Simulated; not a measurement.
# MnH2O2 (model structure) sheet: optical absorption, part 2 of 2

A sheet has no bulk dielectric constant, so the results for MnH2O2 (model structure) are given per area. The structure is a model built here, which may or may not match a known phase.

DFT, PBE+U, plane-wave PAW, default files, scalar-relativistic, independent-particle optical response without local fields.

So far: The structure; Relaxation.

## Step 3: Ground state and bands

First the ground state: is it a metal or has it a gap?

This step: DFT, PBE+U, plane-wave PAW, default files, scalar-relativistic, ground state.

The cell differs from the one that the last finished run ended in (c 31.699 → 19.070 Å).

input.yaml

```yaml
crystal:
  lattice:
    - [3.3904999965, -0.0060245319, 0.0]
    - [1.7012770313, 2.9327773498, 0.0]
    - [0.0, 0.0, 19.07]
  atoms:
    - { symbol: Mn, position: [0.2963448491, 0.3618093629, 0.5], spin: 4.0 }
    - { symbol: O, position: [-0.0369655249, 0.0284981988, 0.5560172469] }
    - { symbol: O, position: [0.6296560132, 0.6951197369, 0.4439827531] }
    - { symbol: H, position: [0.9629762406, 0.02847026, 0.6067116715] }
    - { symbol: H, position: [0.629683952, 0.6951779714, 0.3932883285] }
magnetization:
  spin_polarized: true
kpoints:
  mp_grid: { grid: [9, 9, 1] }
  band_path:
    path:
      - [0.0, 0.0, 0.0]
      - [0.33328022, -0.33328022, 0.0]
      - [0.66671978, 0.33328022, 0.0]
      - [0.5, 0.5, 0.0]
      - [0.0, 0.0, 0.0]
    npoints: 15
scf:
  occupations: { method: fermi_dirac, width: 0.05 }
  n_extra_bands: 11
hamiltonian:
  xc: pbe
  pseudopotentials: { kind: paw }
  hubbard: [{ species: Mn, l: d, u_eff: 3.9 }]
output:
  forces: true
  stress: true
  populations: true
  write_bands: true
  write_density: true
  write_potential: true
  elf: true
  volumetric_format: npy
```

The run is started by

```
dft run input.yaml --threads 4 --pin off --max-ram 8192MiB --backend cpu --events-out ev --progress --plain --runs-dir out
```

Numbers of over 12 decimals in the logs are rounded to 6 here.

Log:

```text
[...]
Crystal: 5 atoms, lattice volume = 189.820 Å³
Basis set: ecut = 420 eV, 3723 PW (Γ), exchange–correlation on 48×48×256 points (8 copies of the dense FFT grid, shifted against one another)
Bands: 26, of which v1, the nominal top of the filled ones, is band 15 counted from 1 (14 counted from 0)
Symmetry: 2 space group operations
[...]
k-points: 25 of 81 (time reversal used)
[...]
Starting moments: Σ|m| = 4 μB on 1 of 5 sites
[...]
SCF iter   1: F=—  HF=-5068.304686 eV  |F-HF|=—  |Δ(HF+E_count)|=         —  Δρ=5.01e-2 (↑5.01e-2 ↓4.35e-2)  dr2=1.22e1  dr2_m=1.31e0  M=5.000 μB ∫|m|=5.000 μB  β_m=1.00  ethr=3.10e-3  ⟨swp⟩=6.7  Hψ=6705  notcnv=0  defer=13
[...]
SCF iter  13: F=-5065.388488 eV  HF=-5065.388488 eV  |F-HF|=8.94e-10  |Δ(HF+E_count)|=   3.90e-7  Δρ=8.69e-7 (↑8.69e-7 ↓5.55e-7)  dr2=1.17e-9  dr2_m=4.61e-10  M=5.000 μB ∫|m|=5.000 μB  ethr=3.45e-10  ⟨swp⟩=8.0  Hψ=7682  notcnv=0
SCF 1 converged in 13 iterations: F = -5065.388488 eV  dr2 = 1.17e-9
[...]
WARN: The output density's exchange-correlation potential varies sharply where the density is thin. Do not read a vacuum level from v_tot or v_xc, or from such a field of the output density. On a cell that repeats whose density bears no net charge and no dipole along the vacuum's axis use v_es (v_loc + v_h of the components); under efield.dipole_correction with no amplitude use v_es + v_field, which holds any externa [...]
NSCF: frozen V_eff on 61 k-points
SCF converged after 13 iterations
Magnetization: 5.0000 μB (17.0000 up, 12.0000 down)
Absolute magnetization: 5.0002 μB (∫|ρ↑−ρ↓|, with the PAW one-centre terms)
[...]
Per-site moments (μB) at R_I (Å): [(4.313537, 0.919795), (0.024087, 0.398781), (0.024087, 0.398781), (0.00307289, 0.398781), (0.00307289, 0.398781)]
Free energy (F): -5065.388488 eV
[...]
Internal energy: -5065.388488 eV  (E = F + TS)
E sigma→0 (E₀):  -5065.388488 eV
Entropy (-TS):   -0.000000 eV (-0.000 meV/atom)
Fermi energy:    -0.186181 eV
[...]
--- Forces (eV/Å), atoms counted from 1 ---
  atom   1  Mn     0.00000144    -0.00000251     0.00000000
  atom   2  O     -0.00009004    -0.00001021     0.00002100
  atom   3  O      0.00005414     0.00007266    -0.00002100
  atom   4  H      0.00005211    -0.00000986     0.00021352
  atom   5  H     -0.00001771    -0.00004999    -0.00021352
  max |Σ_I F_I| component: 9.08e-8 eV/Å
--- Stress (GPa, compression-positive) ---
        0.011331      -0.002293      -0.000013
       -0.002293       0.014002      -0.000008
       -0.000013      -0.000008       0.002108
  P = ⅓ Tr σ = 0.0091 GPa (0.091 kbar)
--- Band table (eV; the first three rows and the last of 50) ---
  k-point 0 ↑: bands = [... 11 lower, -4.2770, -4.0222, -3.0138, -3.0129, -0.9975, -0.9971, 0.5404, 1.1984, ... 7 higher]
  k-point 1 ↑: bands = [... 11 lower, -4.3785, -4.0781, -3.1524, -2.9645, -1.2895, -1.0494, 0.8817, 1.4385, ... 7 higher]
  k-point 2 ↑: bands = [... 11 lower, -4.5325, -4.1660, -3.3085, -2.9765, -1.8854, -1.1343, 1.6897, 2.0597, ... 7 higher]
  k-point 24 ↓: bands = [... 11 lower, -3.5235, 3.4891, 4.1471, 4.2933, 4.3840, 4.6325, 5.0764, 5.3589, ... 7 higher]
Occupation matrices written to <dir>
--- Löwdin populations: 5 sites ---
  site symbol       q [e]    m [muB]
     0     Mn     13.6441     4.7961
     1      O      6.9462     0.0806
     2      O      6.9462     0.0806
     3      H      0.6189     0.0079
     4      H      0.6189     0.0079
  spilling = 0.007777 (of n_electrons = 29.000000)
```

Run time: 9.9 s. Hardware: 4 threads of Intel Xeon Platinum 8488C (Sapphire Rapids), shared host; peak memory 0.83 GiB; 38 s of CPU time.

Read-outs, printed or worked out from the files:

```
free energy            : -5065.3885 eV
Fermi energy           : -0.1862 eV
gap by band count      : 1.538 eV
magnetization          : 5.000 μB
absolute magnetization : 5.000 μB
site moments           : 4.314, 0.02409, 0.02409, 0.003073, 0.003073 μB
electrons              : 29
symmetry operations    : 2
gap on the path        : 1.538 eV
```

There is a gap, 1.54 eV on the path, so no carriers' term is needed.

Both spins together. The electronic bands at the labelled points (eV, zero at the Fermi level; v1 is the highest filled band, c1 the lowest empty one):

```csv
point,v4,v3,v2,v1,c1,c2,c3,c4
Γ,-2.70,-2.70,-0.81,-0.81,0.73,1.00,1.39,1.50
X,-3.51,-3.50,-1.78,-1.78,4.09,4.25,4.25,4.83
A1,-3.51,-3.50,-1.78,-1.78,4.09,4.25,4.25,4.83
Y,-3.40,-3.29,-2.38,-0.93,3.57,4.36,4.48,4.48
Γ,-2.70,-2.70,-0.81,-0.81,0.73,1.00,1.39,1.50
```

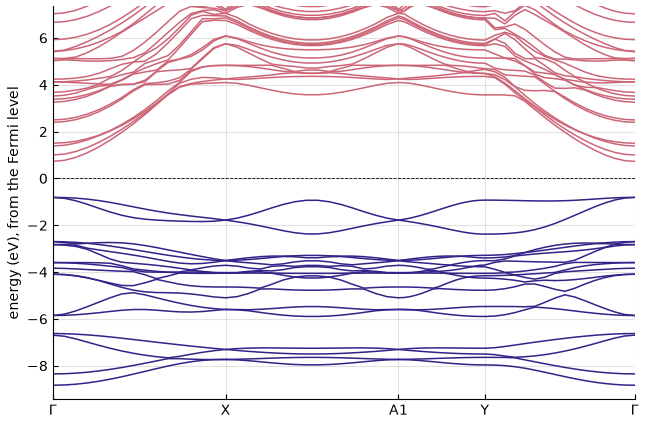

Electronic bands along the path; lines of filled and empty bands in two colours.

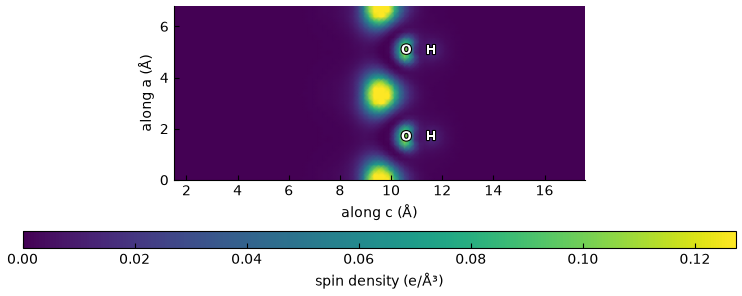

Spin density in the ca plane at fractional y = 0.028, with atoms of O and H within 0.2 Å of it. The map starts off the cell's origin, so that atoms lie inside it. The far vacuum is left out of the map.

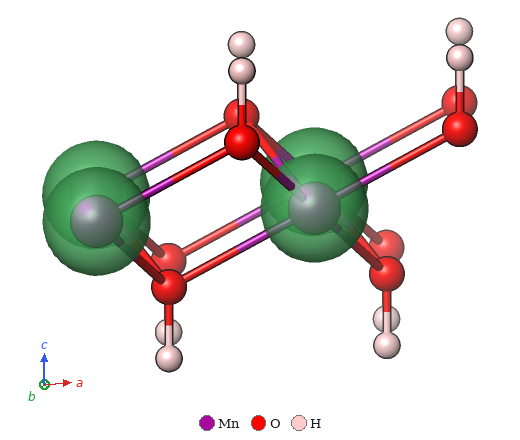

Surface of spin density = 0.64 e/Å³, which holds about 70 % of the integral of its size. 2×2×1 cells are drawn.

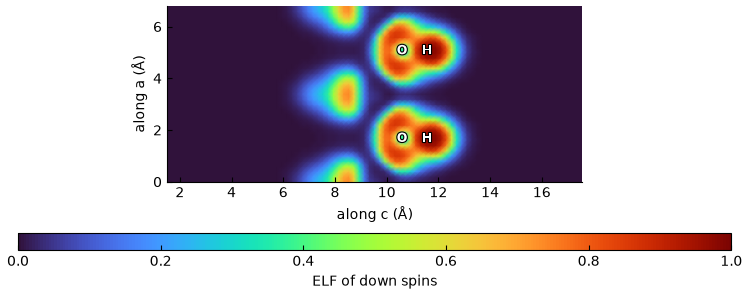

ELF of down spins in the ca plane at fractional y = 0.028, with atoms of O and H within 0.2 Å of it. It is the smooth field of the valence electrons, not physical close to the nuclei. The map starts off the cell's origin, so that atoms lie inside it. The far vacuum is left out of the map.

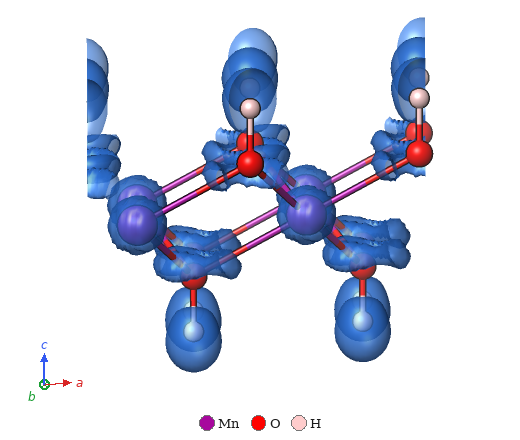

Surface of ELF of down spins = 0.85. 2×2×1 cells are drawn.

## Step 4: Spectrum

The spectrum is a sum over vertical transitions between filled and empty bands at the fixed density, so many empty bands are needed.

This step: DFT, PBE+U, plane-wave PAW, default files, scalar-relativistic, independent-particle optical response without local fields.

input.yaml, the sections that differ from step 3:

```yaml
kpoints:
  mp_grid: { grid: [9, 9, 1] }
scf:
  occupations: { method: gaussian, width: 0.02 }
output:
  optics:
    e_range: [0, 12]
    de: 0.05
    sigma: 0.1
    nscf_kmesh: { grid: [12, 12, 1] }
    bands: { spectra_wanted_up_to: 12 }
# crystal, magnetization, hamiltonian: as in step 3
```

Log:

```text
[...]
Crystal: 5 atoms, lattice volume = 189.820 Å³
Basis set: ecut = 420 eV, 3723 PW (Γ)
Bands: 22, of which v1, the nominal top of the filled ones, is band 15 counted from 1 (14 counted from 0)
Symmetry: 2 space group operations
[...]
k-points: 25 of 81 (time reversal used)
[...]
Starting moments: Σ|m| = 4 μB on 1 of 5 sites
[...]
SCF iter   1: F=—  HF=-5068.305068 eV  |F-HF|=—  |Δ(HF+E_count)|=         —  Δρ=5.02e-2 (↑5.02e-2 ↓4.35e-2)  dr2=1.22e1  dr2_m=1.31e0  M=5.000 μB ∫|m|=5.000 μB  β_m=1.00  ethr=3.10e-3  ⟨swp⟩=7.7  Hψ=6016  notcnv=0
[...]
SCF iter  15: F=-5065.388558 eV  HF=-5065.388558 eV  |F-HF|=3.64e-12  |Δ(HF+E_count)|=  1.03e-10  Δρ=4.35e-8 (↑4.25e-8 ↓4.35e-8)  dr2=8.08e-13  dr2_m=2.83e-12  M=5.000 μB ∫|m|=5.000 μB  ethr=1.00e-12  ⟨swp⟩=11.1  Hψ=5067  notcnv=0
SCF 1 converged in 15 iterations: F = -5065.388558 eV  dr2 = 8.08e-13
[...]
output.optics: what the bands over the 48 summed would add to eps1, eps2 and the energy-loss function is held between a lower and an upper bound (9 Lanczos steps). eps1, eps2 and their loss function (loss_summed_bands) are given on every row as the summed bands alone make them. Along an axis, on a row where the two bounds hold the loss function to about 1 % of the greater of itself and 0.5 % of |1/eps|, its cell (loss_completed) is given, with the completed eps1 and eps2 that it is formed of (a cell that is left empty reads nan in the table and null in the record). The two bounds hold it so along every axis on all 241 rows up to 12.000 eV. [rest of the remark cut]
SCF converged after 15 iterations
Magnetization: 5.0000 μB (17.0000 up, 12.0000 down)
Absolute magnetization: 5.0002 μB (∫|ρ↑−ρ↓|, with the PAW one-centre terms)
[...]
Per-site moments (μB) at R_I (Å): [(4.313539, 0.919795), (0.024089, 0.398781), (0.024089, 0.398781), (0.00307218, 0.398781), (0.00307218, 0.398781)]
Free energy (F): -5065.388558 eV
[...]
Internal energy: -5065.388558 eV  (E = F + TS)
E sigma→0 (E₀):  -5065.388558 eV
Fermi energy:    -0.228147 eV
[...]
--- Band table (eV; the first three rows and the last of 50) ---
  k-point 0 ↑: bands = [... 11 lower, -4.2770, -4.0223, -3.0139, -3.0129, -0.9975, -0.9971, 0.5408, 1.2000, ... 3 higher]
  k-point 1 ↑: bands = [... 11 lower, -4.3786, -4.0782, -3.1525, -2.9646, -1.2896, -1.0495, 0.8822, 1.4402, ... 3 higher]
  k-point 2 ↑: bands = [... 11 lower, -4.5325, -4.1661, -3.3085, -2.9765, -1.8855, -1.1343, 1.6904, 2.0613, ... 3 higher]
  k-point 24 ↓: bands = [... 11 lower, -3.5236, 3.4890, 4.1471, 4.2934, 4.3841, 4.6327, 5.0767, 5.3594, ... 3 higher]
Occupation matrices written to <dir>
```

Wall time 36 s (4 threads); peak memory 1.7 GiB; 2.3 min of CPU time.

Numbers from this step:

```
site moments                                          : 4.314, 0.02409, 0.02409, 0.003072, 0.003072 μB
static polarisability along x                         : 0.8887 Å
onset (0.5 % absorbance, or the direct gap if higher) : 3.488 eV
least direct gap on the mesh                          : 1.538 eV
bands summed                                          : 48
spectra valid up to                                   : 16.76 eV
program's estimate of the k-sum error in Im epsilon   : 0.13 %
electrons in the f-sum                                : 10.07
```

The absorbance of the free sheet, E ∥ x or y has structure finer than the step of the table below, so its rows give means over 1 eV, whole bins alone (the curve runs from 0 to 12 eV). Peaks (eV: height): 8.2: 5.65, 8.7: 6.00, 9.9: 3.93.

Table of absorbance of the free sheet, E ∥ x or y by photon energy; means over each step:

```csv
photon energy (eV),"absorbance of the free sheet, E ∥ x or y (%)"
1,1.4e-4
2,0.182
3,0.360
4,1.31
5,1.17
6,1.60
7,3.61
8,4.88
9,4.99
10,3.35
11,4.57
```

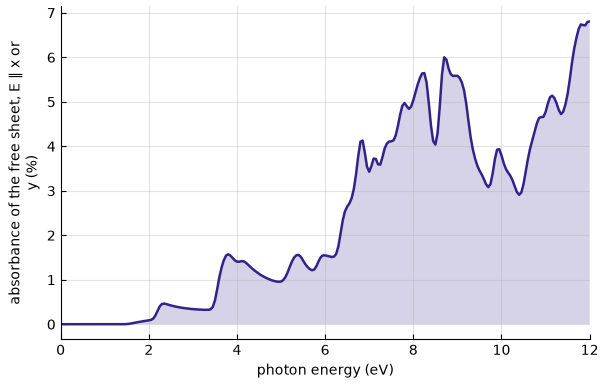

Absorbance of the free sheet, E ∥ x or y, plotted against photon energy.

The Im polarisability per area, E ∥ x or y has structure finer than the step of the table below, so its rows give means over 1 eV, whole bins alone (the curve runs from 0 to 12 eV). Peaks (eV: height): 2.3: 0.313, 3.8: 0.660, 6.8: 0.988, 8.2: 1.15, 8.7: 1.15.

Im polarisability per area, E ∥ x or y against photon energy; means over each step:

```csv
photon energy (eV),"Im polarisability per area, E ∥ x or y (Å)"
1,1.5e-4
2,0.128
3,0.191
4,0.524
5,0.371
6,0.423
7,0.840
8,1.01
9,0.922
10,0.546
11,0.684
```

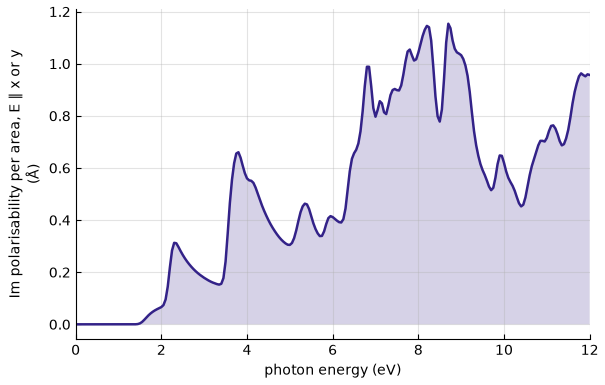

Im polarisability per area, E ∥ x or y, plotted against photon energy.

The Re polarisability per area, E ∥ x or y by photon energy:

```csv
photon energy (eV),"Re polarisability per area, E ∥ x or y (Å)"
0,0.889
1,0.919
2,1.07
3,0.960
4,0.857
5,0.867
6,0.953
7,0.844
8,0.663
9,0.187
10,0.221
11,0.443
12,0.202
```

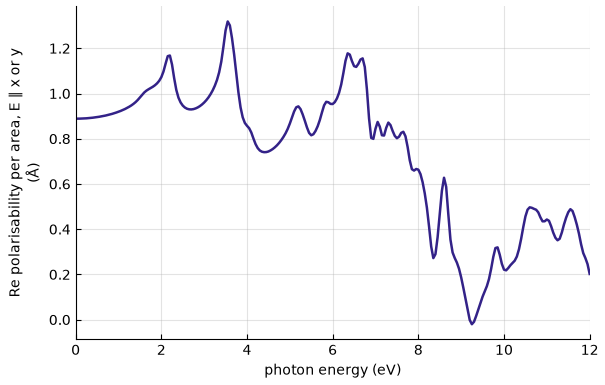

Re polarisability per area, E ∥ x or y against photon energy.

## Step 5: What came out

```json
{"gap on the path": "1.54 eV", "static polarisability along x": "0.889 Å", "onset (0.5 % absorbance, or the direct gap if higher)": "3.49 eV"}
```

At this level (PBE+U, independent particles) the MnH2O2 sheet has a static in-plane polarisability of 0.89 Å and absorbs 0.4 % of green light at normal incidence. The absorbance passes 0.5 % only at 3.49 eV, 1.95 eV above the least direct gap: the lowest transitions are weak or forbidden for this polarisation, or few states take part. Excitons and phonon-assisted transitions are missing, and so are local fields. In the base run ε includes the program's bounded estimate of what the bands above those summed add. The magnetic state comes from one start and need not be the lowest. In the base run the cell is 19.1 Å high, and the in-plane polarisability is (ε − 1) times that height over 4π; a run in another cell uses its own height.

[Logs are printed without paths, hosts, clocks, repeated set-up lines and the standing remarks that a program may print on its own settings, such as how far it seeks lower states.]

[Hosts, paths, dates, database ids (printed as entryN), source tags and the programs' standing remarks are cut or masked in the printed files.]
